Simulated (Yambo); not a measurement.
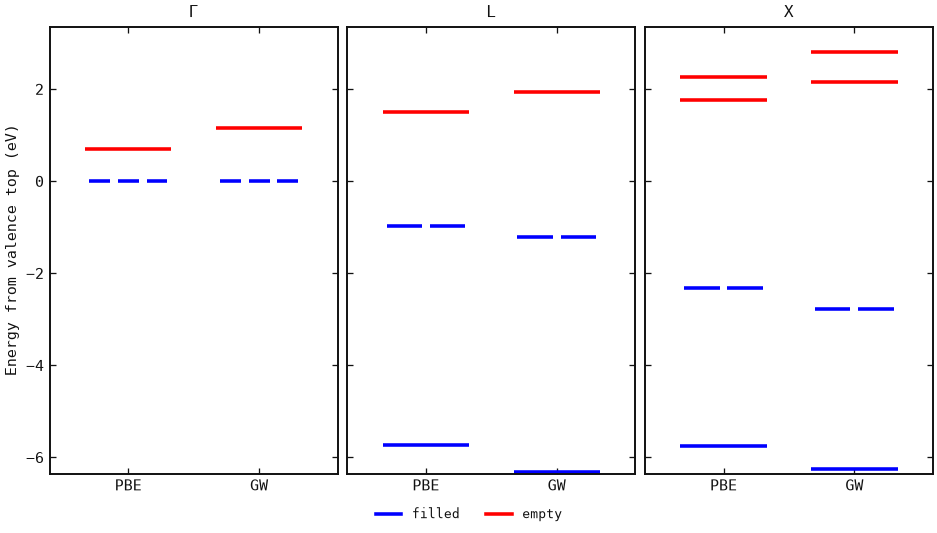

Levels at Γ, L and X in PBE and in GW, each set counted from its own valence top. Only the states that were corrected are drawn, so degenerate partners can be missing.

System: zincblende InP, space group F-43m (No. 216), 2 atoms in the primitive cell; cubic a = 5.861 Å. Starting point: PBE, PseudoDojo 0.4.1 SR PBE standard, no spin polarisation, no spin-orbit coupling, 4×4×4 k mesh, 952 eV cutoff, fixed occupations (Yambo). Many-body step: GW with frequency dependence of W plasmon pole, bands in the response 109, bands in the self-energy 109, cutoff of the response matrix 6 Ry and cutoff of exchange and Vxc 70 Ry.

By how much does the gap open?

Over the k points that were corrected, the smallest gap goes from 0.71 eV in PBE (direct at Γ) to 1.16 eV in GW (direct at Γ), a change of +0.45 eV (+64 %).

What are the quasiparticle weights at the band edges?

The quasiparticle weight (renormalisation factor) lies between 0.78 and 0.82 for the top filled and first empty levels.

Is the correction a rigid shift of the empty levels?

Counted from the valence top, the lowest empty level moves by +0.45 eV at Γ, +0.44 eV at L and +0.40 eV at X; over the 8 points that were corrected the shifts run from +0.35 to +0.60 eV: a spread of 0.25 eV on a mean of 0.45 eV, so one scissor shift doesn't describe this level. The top filled level also moves against the valence top, by −0.45 eV at X.

```csv
k point,PBE direct gap (eV),GW direct gap (eV)
Γ,0.71,1.16
L,2.47,3.14
X,4.08,4.93
```

The k mesh is coarse (spacing up to 0.46 Å⁻¹), so the values aren't converged. The potentials hold a filled d shell without the s and p states of that shell, which can shift GW gaps by tenths of an eV, either way. Between passes the levels were reset to the linearisation about the Kohn-Sham level, since this version mixes two points of expansion; the levels printed in its table differ. Spin-orbit coupling is left out, which matters for In. Bands, cutoffs and mesh are finite, so these values aren't at the basis limit.

A run of the Yambo calculation behind this (2 atoms in its input) needed 6.8 min (wall time) on one thread of AMD EPYC 9R45 (Zen 5). The host was shared with other jobs, which can slow a run. The ground-state run before it isn't counted.
